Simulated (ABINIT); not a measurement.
## Geometry relaxation of Re (part 1 of 3)

Re (P6₃/mmc, 4 atoms in the cell), computed with Kohn-Sham DFT of a periodic cell, PBE, JTH PAW PBE v2.0, no spin polarisation (ABINIT 10.8.3).

The structure derives from a Materials Project entry.

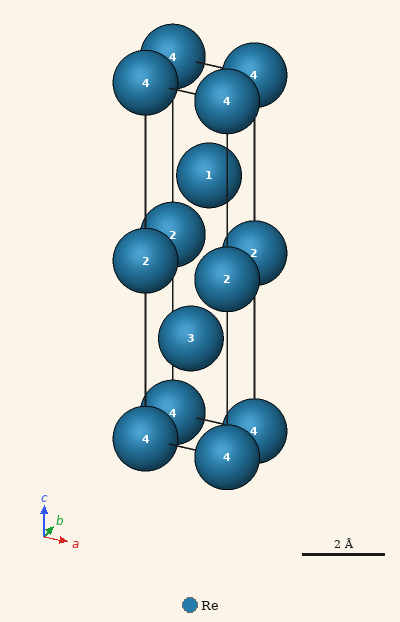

Fig. 1: The input geometry (spheres-only view of the cell of the calculation, seen slightly off an axis; atoms are numbered from 1 in the order of the input). An atom can appear more than once, as a periodic image.

Input file
```
# Pseudopotentials
pp_dirpath "./"
pseudos "Re.GGA_PBE-JTH.xml"

# Structure
acell 5.2277145291 5.227714529 16.8919692228
rprim
     1.0000000000     0.0000000000     0.0000000000
    -0.5000000000     0.8660254038     0.0000000000
     0.0000000000     0.0000000000     1.0000000000
ntypat 1
znucl 75
natom 4
typat 1 1 1 1
chkprim 0
chksymtnons 0
tolsym 1.0e-6
xred
            2/3            1/3            3/4
            0.0            0.0            1/2
            1/3            2/3            1/4
            0.0            0.0            0.0

# Plane-wave basis
ecut 22.0
pawecutdg 44.0
pawxcdev 0
ecutsm 0.5

# k points
kptopt 1
ngkpt 8 8 2
nshiftk 1
shiftk 0.0 0.0 0.0

# Exchange and correlation
ixc 11

# Bands and occupations
nband 36
occopt 3
tsmear 0.05 eV

# SCF cycle
nstep 80
tolvrs 1.0e-10

# Output
iomode 3
prteig 0
prtebands 0
prtwf 0
prtden 0

# Relaxation
ionmov 2
optcell 2
ntime 50
tolmxf 2.0e-5
dilatmx 1.08
```

Machine: 1 thread of Intel Xeon (Sapphire Rapids), 16 GiB of memory available, shared host.

Launch command:
```bash
abinit run.abi > log 2>&1
```

The program's output
```
.Version 10.8.3 of ABINIT
 Symmetries : space group P6_3/m m c (#194); Bravais hP (primitive hexag.)
================================================================================
 Values of the parameters that define the memory need of the present run
     intxc =       0    ionmov =       2      iscf =      17    lmnmax =      18
     lnmax =       6     mgfft =      80  mpssoang =       3    mqgrid =    5448
     natom =       4  nloc_mem =       2    nspden =       1   nspinor =       1
    nsppol =       1      nsym =      24    n1xccc =       1    ntypat =       1
    occopt =       3   xclevel =       2
       mpw =        2508          nfft =       46080          nkpt =          20
 PAW method is used; the additional fine FFT grid is defined by:
   mgfftf=       120    nfftf =    155520
================================================================================
================================================================================

--------------------------------------------------------------------------------
------------- Echo of variables that govern the present computation ------------
--------------------------------------------------------------------------------
 -outvars: echo values of preprocessed input variables --------
            acell      5.2277145291E+00  5.2277145290E+00  1.6891969223E+01 Bohr
              amu      1.86207000E+02
          chkprim           0
      chksymtnons           0
          dilatmx      1.08000000E+00
             ecut      2.20000000E+01 Hartree
           ecutsm      5.00000000E-01 Hartree
           ionmov           2
              ixc          11
         kptrlatt        8    0    0      0    8    0      0    0    2
          kptrlen      3.37839384E+01
            natom           4
            nband          36
            ngfft          24      24      80
          ngfftdg          36      36     120
             nkpt          20
            nstep          80
             nsym          24
            ntime          50
           ntypat           1
           occopt           3
          optcell           2
        pawecutdg      4.40000000E+01 Hartree
         pawxcdev           0
           prtden           0
        prtebands           0
           prteig           0
            prtwf           0
            rprim      1.0000000000E+00  0.0000000000E+00  0.0000000000E+00
                      -5.0000000000E-01  8.6602540380E-01  0.0000000000E+00
                       0.0000000000E+00  0.0000000000E+00  1.0000000000E+00
          spgroup         194
           tolmxf      2.00000000E-05
           tolsym      1.00000000E-06
           tolvrs      1.00000000E-10
           tsmear      1.83746611E-03 Hartree
            typat      1  1  1  1
           useylm           1
           xangst      1.3831936960E+00  7.9858725273E-01  6.7041338654E+00
                       0.0000000000E+00  0.0000000000E+00  4.4694225770E+00
                       1.7639187520E-11  1.5971745055E+00  2.2347112885E+00
                       0.0000000000E+00  0.0000000000E+00  0.0000000000E+00
            xcart      2.6138572646E+00  1.5091111953E+00  1.2668976917E+01
                       0.0000000000E+00  0.0000000000E+00  8.4459846114E+00
                       3.3333233496E-11  3.0182223906E+00  4.2229923057E+00
                       0.0000000000E+00  0.0000000000E+00  0.0000000000E+00
             xred      6.6666666667E-01  3.3333333333E-01  7.5000000000E-01
                       0.0000000000E+00  0.0000000000E+00  5.0000000000E-01
                       3.3333333333E-01  6.6666666667E-01  2.5000000000E-01
                       0.0000000000E+00  0.0000000000E+00  0.0000000000E+00
            znucl       75.00000

================================================================================

 chkinp: Checking input parameters for consistency.

================================================================================
== DATASET  1 ==================================================================

--- !DatasetInfo
iteration_state: {dtset: 1, }
dimensions: {natom: 4, nkpt: 20, mband: 36, nsppol: 1, nspinor: 1, nspden: 1, mpw: 2508, }
cutoff_energies: {ecut:  22.0, pawecutdg:  44.0, }
electrons: {nelect:   6.00000000E+01, charge:   0.00000000E+00, occopt:   3.00000000E+00, tsmear:   1.83746611E-03, }
meta: {optdriver: 0, ionmov: 2, optcell: 2, iscf: 17, paral_kgb: 0, }
...

 Exchange-correlation functional for the present dataset will be:
  GGA: Perdew-Burke-Ernzerhof functional - ixc=11
  J.P.Perdew, K.Burke, M.Ernzerhof, PRL 77, 3865 (1996)

 Real(R)+Recip(G) space primitive vectors, cartesian coordinates (Bohr,Bohr^-1):
 R(1)=  5.2277145  0.0000000  0.0000000  G(1)=  0.1912882  0.1104403  0.0000000
 R(2)= -2.6138573  4.5273336  0.0000000  G(2)=  0.0000000  0.2208806  0.0000000
 R(3)=  0.0000000  0.0000000 16.8919692  G(3)=  0.0000000  0.0000000  0.0591997
 Unit cell volume ucvol=  3.9979250E+02 bohr^3
 Angles (23,13,12)=  9.00000000E+01  9.00000000E+01  1.20000000E+02 degrees

 Coarse grid specifications (used for wave-functions):

 getcut: wavevector=  0.0000  0.0000  0.0000  ngfft=  24  24  80
         ecut(hartree)=     25.661   => boxcut(ratio)=   2.01326

 Fine grid specifications (used for densities):

 getcut: wavevector=  0.0000  0.0000  0.0000  ngfft=  36  36 120
         ecut(hartree)=     51.322   => boxcut(ratio)=   2.13538

--- Pseudopotential description ------------------------------------------------
- pspini: atom type   1  psp file is ./Re.GGA_PBE-JTH.xml
 Pseudopotential format is: paw10
 basis_size (lnmax)=  6 (lmn_size= 18), orbitals=   0   0   1   1   2   2
 Spheres core radius: rc_sph= 2.21457510
 Shapefunction is BESSEL type: shapef(r,l)=aa(1,l)*jl(q(1,l)*r)+aa(2,l)*jl(q(2,l)*r)
 Radius for shape functions =  2.01218764
 Compensation charge density is not taken into account in XC energy/potential

   1.15832311E+04                                ecore*ucvol(ha*bohr**3)
--------------------------------------------------------------------------------

================================================================================

=== [ionmov= 2] Broyden-Fletcher-Goldfarb-Shanno method (forces)
================================================================================

--- Iteration: ( 1/50) Internal Cycle: (1/1)
--------------------------------------------------------------------------------

---SELF-CONSISTENT-FIELD CONVERGENCE--------------------------------------------

--- !BeginCycle
iteration_state: {dtset: 1, itime: 1, icycle: 1, }
solver: {iscf: 17, nstep: 80, nline: 4, wfoptalg: 10, }
tolerances: {tolvrs: 1.00E-10, }
...

     iter   Etot(hartree)      deltaE(h)  residm     nres2
 ETOT  1  -319.40683574801    -3.194E+02 1.957E+00 2.724E+01
 ETOT  2  -320.93398183143    -1.527E+00 2.225E-02 5.200E+00
 ETOT  3  -320.93364620764     3.356E-04 7.640E-03 1.973E+00
 ETOT  4  -320.93434449766    -6.983E-04 2.075E-03 1.415E+00
 ETOT  5  -320.93290130136     1.443E-03 4.990E-04 2.630E-03
 ETOT  6  -320.93294382132    -4.252E-05 5.017E-04 1.581E-03
 ETOT  7  -320.93294331827     5.030E-07 2.083E-04 8.131E-05
 ETOT  8  -320.93294330770     1.057E-08 3.047E-04 3.056E-06
 ETOT  9  -320.93294330643     1.265E-09 1.029E-04 2.968E-07
 ETOT 10  -320.93294330630     1.294E-10 1.297E-04 4.177E-08
 ETOT 11  -320.93294330630    -2.785E-12 4.155E-05 1.396E-09
 ETOT 12  -320.93294330630     2.103E-12 4.853E-05 2.823E-11

 At SCF step   12       nres2   =  2.82E-11 < tolvrs=  1.00E-10 =>converged.

 Cartesian components of stress tensor (hartree/bohr^3)
  sigma(1 1)= -1.33850155E-04  sigma(3 2)=  0.00000000E+00
  sigma(2 2)= -1.33850155E-04  sigma(3 1)=  0.00000000E+00
  sigma(3 3)= -9.25655796E-05  sigma(2 1)= -7.98907048E-13

--- !ResultsGS
iteration_state: {dtset: 1, itime: 1, icycle: 1, }
comment   : Summary of ground state results
lattice_vectors:
- [  5.2277145,   0.0000000,   0.0000000, ]
- [ -2.6138573,   4.5273336,   0.0000000, ]
- [  0.0000000,   0.0000000,  16.8919692, ]
lattice_lengths: [   5.22771,    5.22771,   16.89197, ]
lattice_angles: [ 90.000,  90.000, 120.000, ] # degrees, (23, 13, 12)
lattice_volume:   3.9979250E+02
convergence: {deltae:  2.103E-12, res2:  2.823E-11, residm:  4.853E-05, diffor: null, }
etotal    :  -3.20932943E+02
entropy   :   0.00000000E+00
fermie    :   3.81148910E-01
cartesian_stress_tensor: # hartree/bohr^3
- [ -1.33850155E-04,  -7.98907048E-13,   0.00000000E+00, ]
- [ -7.98907048E-13,  -1.33850155E-04,   0.00000000E+00, ]
- [  0.00000000E+00,   0.00000000E+00,  -9.25655796E-05, ]
pressure_GPa:   3.5331E+00
xred      :
- [  6.6667E-01,   3.3333E-01,   7.5000E-01, Re]
- [  0.0000E+00,   0.0000E+00,   5.0000E-01, Re]
- [  3.3333E-01,   6.6667E-01,   2.5000E-01, Re]
- [  0.0000E+00,   0.0000E+00,   0.0000E+00, Re]
cartesian_forces: # hartree/bohr
- [  7.72606808E-29,  -5.94752998E-29,  -0.00000000E+00, ]
- [ -0.00000000E+00,   1.48688249E-29,  -0.00000000E+00, ]
- [ -7.72606808E-29,   2.97376499E-29,  -0.00000000E+00, ]
- [ -0.00000000E+00,   1.48688249E-29,  -0.00000000E+00, ]
force_length_stats: {min:   1.48688249E-29, max:   9.75014055E-29, mean:   5.25062923E-29, }
...

 Integrated electronic density in atomic spheres:
 ------------------------------------------------
 Atom  Sphere_radius  Integrated_density
    1        2.21458         12.09577296
    2        2.21458         12.11616603
    3        2.21458         12.09577296
    4        2.21458         12.11616603

---OUTPUT-----------------------------------------------------------------------

 Cartesian coordinates (xcart) [bohr]
  2.61385726456667E+00  1.50911119530945E+00  1.26689769171000E+01
  0.00000000000000E+00  0.00000000000000E+00  8.44598461140000E+00
  3.33332334961737E-11  3.01822239061890E+00  4.22299230570000E+00
  0.00000000000000E+00  0.00000000000000E+00  0.00000000000000E+00
 Reduced coordinates (xred)
  6.66666666666667E-01  3.33333333333333E-01  7.50000000000000E-01
  0.00000000000000E+00  0.00000000000000E+00  5.00000000000000E-01
  3.33333333333333E-01  6.66666666666667E-01  2.50000000000000E-01
  0.00000000000000E+00  0.00000000000000E+00  0.00000000000000E+00
 Cartesian forces (fcart) [Ha/bohr]; max,rms= 7.72607E-29 3.74191E-29 (free atoms)
  7.72606807860055E-29 -5.94752998003543E-29 -0.00000000000000E+00
 -0.00000000000000E+00  1.48688249498753E-29 -0.00000000000000E+00
 -7.72606807860055E-29  2.97376499006038E-29 -0.00000000000000E+00
 -0.00000000000000E+00  1.48688249498753E-29 -0.00000000000000E+00
 Gradient of E wrt nuclear positions in reduced coordinates (gred)
 -4.03896783473158E-28  4.71212914052018E-28 -0.00000000000000E+00
  0.00000000000000E+00 -6.73161305788597E-29 -0.00000000000000E+00
  4.03896783473158E-28 -3.36580652894298E-28 -0.00000000000000E+00
  0.00000000000000E+00 -6.73161305788597E-29 -0.00000000000000E+00
 Scale of Primitive Cell (acell) [bohr]
  5.22771452910000E+00  5.22771452900000E+00  1.68919692228000E+01
 Real space primitive translations (rprimd) [bohr]
  5.22771452910000E+00  0.00000000000000E+00  0.00000000000000E+00
 -2.61385726450000E+00  4.52733358592835E+00  0.00000000000000E+00
  0.00000000000000E+00  0.00000000000000E+00  1.68919692228000E+01
 Unitary Cell Volume (ucvol) [Bohr^3]=  3.99792498569343E+02
 Angles (23,13,12)= [degrees]
  9.00000000000000E+01  9.00000000000000E+01  1.19999999999554E+02
 Lengths [Bohr]
  5.22771452910000E+00  5.22771452907045E+00  1.68919692228000E+01
 Stress tensor in cartesian coordinates (strten) [Ha/bohr^3]
 -1.33850155001253E-04 -7.98907048495950E-13  0.00000000000000E+00
 -7.98907048495950E-13 -1.33850154833401E-04  0.00000000000000E+00
  0.00000000000000E+00  0.00000000000000E+00 -9.25655795516039E-05
 Total energy (etotal) [Ha]= -3.20932943306301E+02

--- Iteration: ( 2/50) Internal Cycle: (1/1)
--------------------------------------------------------------------------------

---SELF-CONSISTENT-FIELD CONVERGENCE--------------------------------------------

--- !BeginCycle
iteration_state: {dtset: 1, itime: 2, icycle: 1, }
solver: {iscf: 17, nstep: 80, nline: 4, wfoptalg: 10, }
tolerances: {tolvrs: 1.00E-10, }
...
```
